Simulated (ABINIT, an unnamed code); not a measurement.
# NaHO (R3m): Bethe-Salpeter spectra with ABINIT, part 3 of 3

Aim: the absorption spectrum of NaHO (R3m) with electron-hole interaction, and what each part of the kernel does.

ABINIT 10.8.3.22 (patched build) and the unnamed code; LDA and many-body steps on it, plane waves. Known limits of the many-body steps: not at the basis limit; coarse k mesh; bindings not settled in the k mesh.

So far. Step 13 (Empty states on the mesh, 6×6×6 mesh, 23 bands): On this mesh the gap is 3.167 eV.

**15. Two recursion steps**

Level of this step: Bethe-Salpeter equation on LDA with a scissors shift, plane waves, norm-conserving pseudopotentials (ABINIT).

run.abi reads:

```
acell 3*1.0 Angstrom
rprim 
  1.905653384186 1.100229494321 2.540512334809
  -1.905653384186 1.100229494321 2.540512334809
  -0.000000000000 -2.200458988704 2.540512334782
ntypat 3
znucl 11 1 8
natom 3
typat 1 2 3
xred 
  0.014030000000 0.014030000000 0.014030000000
  0.613306000000 0.613306000000 0.613306000000
  0.485869000000 0.485869000000 0.485869000000
pp_dirpath "pseudos"
pseudos "Na.upf, H.upf, O.upf"
ecut 38
ngkpt 4 4 4
nshiftk 1
shiftk 0 0 0
kptopt 1
chksymbreak 0
istwfk *1
occopt 1
irdwfk 1
optdriver 99
bs_calctype 1
mbpt_sciss 2.932 eV
bs_loband 7
nband 10
bs_exchange_term 1
bs_coulomb_term 11
bs_coupling 0
bs_algorithm 2
bs_freq_mesh 0 9 0.05 eV
zcut 0.15 eV
ecuteps 3.6
ecutwfn 19
inclvkb 2
irdscr 1
bs_haydock_niter 2
indata_prefix "in"
outdata_prefix "out"
tmpdata_prefix "tmp"
```

Command:

```bash
> abinit run.abi > log
```

Numbers of over 12 decimals in the logs are rounded to 6 here.

Output:

```text
.Version 10.8.3.22 of ABINIT. v10.8.2 released Aug 2026.

 Symmetries : space group R3 m (#160); Bravais hR (rhombohedral)
[... echo of the input left out ...]
== DATASET  1 ==================================================================
-   mpi_nproc: 1, omp_nthreads: -1 (-1 if OMP is not activated)

--- !DatasetInfo
iteration_state: {dtset: 1, }
dimensions: {natom: 3, nkpt: 13, mband: 10, nsppol: 1, nspinor: 1, nspden: 1, mpw: 864, }
cutoff_energies: {ecut:  19.0, pawecutdg:  -1.0, }
electrons: {nelect:   1.60000000E+01, charge:   0.00000000E+00, occopt:   1.00000000E+00, tsmear:   1.00000000E-02, }

 Exciton: Calculation of dielectric properties by solving the Bethe-Salpeter equation
 in frequency domain and reciprocal space on a transitions basis set.
 Based on a program developed by L. Reining, V. Olevano, F. Sottile,
 S. Albrecht, and G. Onida. Incorporated in ABINIT by M. Giantomassi.

.Using double precision arithmetic ; gwpc =  8

[... cell and pseudopotentials left out ...]
--------------------------------------------------------------------------------

 ==== K-mesh for the wavefunctions ====
 Number of points in the irreducible wedge :    13
[... list of points left out ...]
 Together with  6 symmetry operations and time-reversal symmetry
 yields    64 points in the full Brillouin Zone.

 ==== Q-mesh for the screening function ====
 Number of points in the irreducible wedge :    13
[... list of points left out ...]
 Together with  6 symmetry operations and time-reversal symmetry
 yields    64 points in the full Brillouin Zone.

 vcoul_init : cutoff-mode = AUXILIARY_FUNCTION
 q-points for optical limit:   1
     1)      0.000010    0.000020    0.000030
 setmesh: FFT mesh size selected  =    18x   18x   18
          total number of points  =         5832

[...]
q = (  0.910955  0.000000  0.000000) [r.l.u.]
 q = (  0.000000  0.910955  0.000000) [r.l.u.]
 q = (  0.000000  0.000000  0.910955) [r.l.u.]
 q = (  0.573143 -0.573143 -0.000000) [r.l.u.]
 q = (  0.330904  0.330904 -0.661808) [r.l.u.]
 q = (  0.764083  0.764083  0.764083) [r.l.u.]
 Number of electrons calculated from density =   15.9624; Expected =   16.0000
 average of density, n =  0.074012
 r_s =    1.4775
 omega_plasma =   26.2426 [eV]

. Writing resonant excitonic Hamiltonian on file out_BSR; file size=   0.00 [Gb].
 Writing KS-RPA macroscopic dielectric function without local fields to file: out_RPA_NLF_MDF
 Writing GW-RPA macroscopic dielectric function without local fields to file: out_GW_NLF_MDF
 WARNING: Haydock algorithm did not converge within   2.00E-02 after 2 iterations.
 WARNING: Haydock algorithm did not converge within   2.00E-02 after 2 iterations.
 WARNING: Haydock algorithm did not converge within   2.00E-02 after 2 iterations.
 WARNING: Haydock algorithm did not converge within   2.00E-02 after 2 iterations.
 WARNING: Haydock algorithm did not converge within   2.00E-02 after 2 iterations.
 WARNING: Haydock algorithm did not converge within   2.00E-02 after 2 iterations.
 Writing EXC Macroscopic dielectric function to file: out_EXC_MDF

 Macroscopic dielectric function:
 omega [eV] <KS_RPA_nlf>  <GW_RPA_nlf>  <BSE>
   0.0000   2.0321   0.0000   1.6890   0.0000   2.2837   0.0000
   0.0500   2.0322   0.0006   1.6891   0.0001   2.2839   0.0008
   0.1000   2.0325   0.0012   1.6891   0.0003   2.2843   0.0017
[...]
0.4000   2.0385   0.0049   1.6904   0.0011   2.2927   0.0067
   0.4500   2.0402   0.0055   1.6908   0.0012   2.2951   0.0076

== END DATASET(S) ==============================================================
================================================================================

 -outvars: echo values of variables after computation  --------
           etotal      0.0000000000E+00
            nband          10
             nkpt          13
          spgroup         160
 [... the other variables as echoed above ...]

 Calculation completed.
```

The run ended normally, though the input holds a fault or crude settings.

The fault put into this input: two recursion steps.

**16. The runs together**

| run | mesh | transitions | broadening (eV) | direct gap (eV) | lowest state (eV) | binding (eV) | mesh cell's term (eV) | tallest peak (eV) | height |
| --- | --- | --- | --- | --- | --- | --- | --- | --- | --- |
| excitons | 4×4×4 | 384 | 0.15 | 6.007 | 4.538 | 1.469 | 1.366 | 4.50 | 3.89 |
| triplet (no exchange term) | 4×4×4 | 256 | 0.15 | 6.007 | 4.486 | 1.521 | 1.366 | - | - |
| beyond Tamm-Dancoff | 4×4×4 | 256 | 0.15 | 6.007 | 4.540 | 1.467 | 1.366 | 4.50 | 3.88 |
| RPA with local fields (no direct term) | 4×4×4 | 384 | 0.15 | 6.007 | - | - | - | 10.50 | 2.85 |
| model screening | 4×4×4 | 384 | 0.15 | 6.007 | - | - | 1.290 | 4.60 | 3.79 |
| denser, shifted k mesh (6×6×6) | 6×6×6 | 1296 | 0.15 | 6.100 | - | - | 0.860 | 5.00 | 3.75 |
| denser, shifted k mesh (6×6×6) | 6×6×6 | 1296 | 0.15 | 6.100 | - | - | 0.860 | 5.00 | 3.75 |

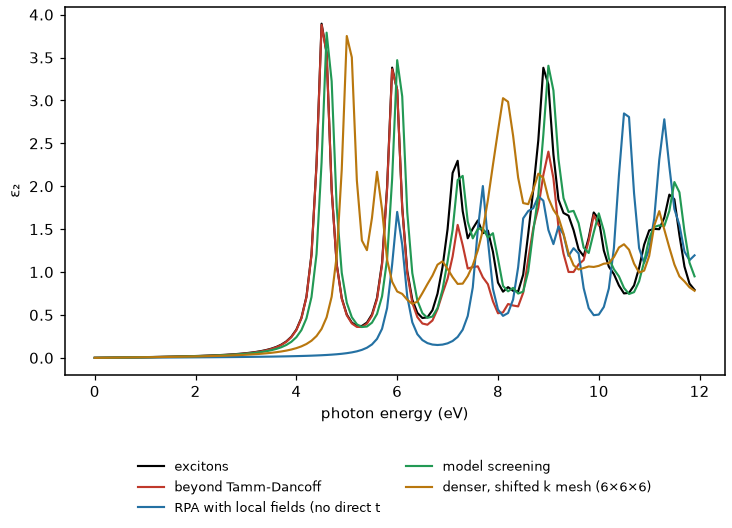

The spectra of the runs.

**17. What came out**

```
excitons                               : lowest state 4.538 eV (not settled in the k mesh)
triplet (no exchange term)             : lowest state 4.486 eV (not settled in the k mesh)
beyond Tamm-Dancoff                    : lowest state 4.540 eV (not settled in the k mesh)
RPA with local fields (no direct term) : tallest peak 10.5 eV
model screening                        : tallest peak 4.6 eV
denser, shifted k mesh (6×6×6)         : tallest peak 5.0 eV
denser, shifted k mesh (6×6×6)         : tallest peak 5.0 eV
```

On the 4×4×4 mesh the lowest exciton lies at 4.538 eV, 1.469 eV below the direct gap; one cell of the mesh carries a screened Coulomb term of 1.37 eV by a cubic estimate, rough for this lattice, so this binding is not shown settled. Triplet (no exchange term), against «excitons (4×4×4)»: the lowest state moves by −0.051 eV (keys changed: bs_loband, bs_exchange_term and bs_freq_mesh). Triplets are dark. Beyond Tamm-Dancoff, against «excitons (4×4×4)»: the lowest state stays within 0.01 eV (keys changed: bs_loband, bs_coupling and bs_freq_mesh). RPA with local fields (no direct term), against «excitons (4×4×4)»: the tallest peak goes from 4.50 eV to 10.50 eV (keys changed: bs_coulomb_term, bs_algorithm, bs_haydock_niter and bs_haydock_tol). Model screening, against «excitons (4×4×4)»: the tallest peak goes from 4.50 eV to 4.60 eV (keys changed: bs_coulomb_term, bs_algorithm, irdscr, mdf_epsinf, irdden, bs_haydock_niter and bs_haydock_tol). Denser, shifted k mesh (6×6×6), against «model screening (4×4×4)»: the tallest peak goes from 4.60 eV to 5.00 eV (keys changed: ngkpt, shiftk, kptopt and ecuteps). Denser, shifted k mesh (6×6×6), against «denser, shifted k mesh (6×6×6)»: the tallest peak stays. For «beyond Tamm-Dancoff» the program prints the energy to 0.01 eV alone, so further digits and smaller shifts mean nothing. A rigid shift treats all transitions alike. In the G0W0 table the openings from the upper filled bands to the empty bands at the same k run from +2.93 to +3.28 eV (median +3.28), where the shift is +2.93 eV, so peaks stand off by such differences. Lines within a few meV of each other can be one level split by numerical noise, or distinct levels. Screening is static and electronic alone, and only transitions inside the band window count. The 4×4×4 mesh is coarse for this cell, which bears on the long-range parts of exchange and screening.

[Paths, hosts, dates, memory and timing lines, banners, echoed tables and standing remarks are left out of the program output.]

[Logs are printed without paths, hosts, clocks, repeated set-up lines and the standing remarks that a program may print on its own settings, such as how far it seeks lower states.]

[Runs of the session that timed out or met a known fault of the program may be left out.]

[Hosts, paths, dates, database ids (printed as entryN), source tags and the programs' standing remarks are cut or masked in the printed files.]

[G0W0 gaps are taken among the corrected bands and points alone; a level outside them can change the order at an edge.]

[Where the unnamed code stands beside ABINIT at settings called matched, ABINIT's density can come from a denser mesh and the files from another edition; pairs whose starting gaps differed by over 0.03 eV were left out, so agreement reads better than it is.]
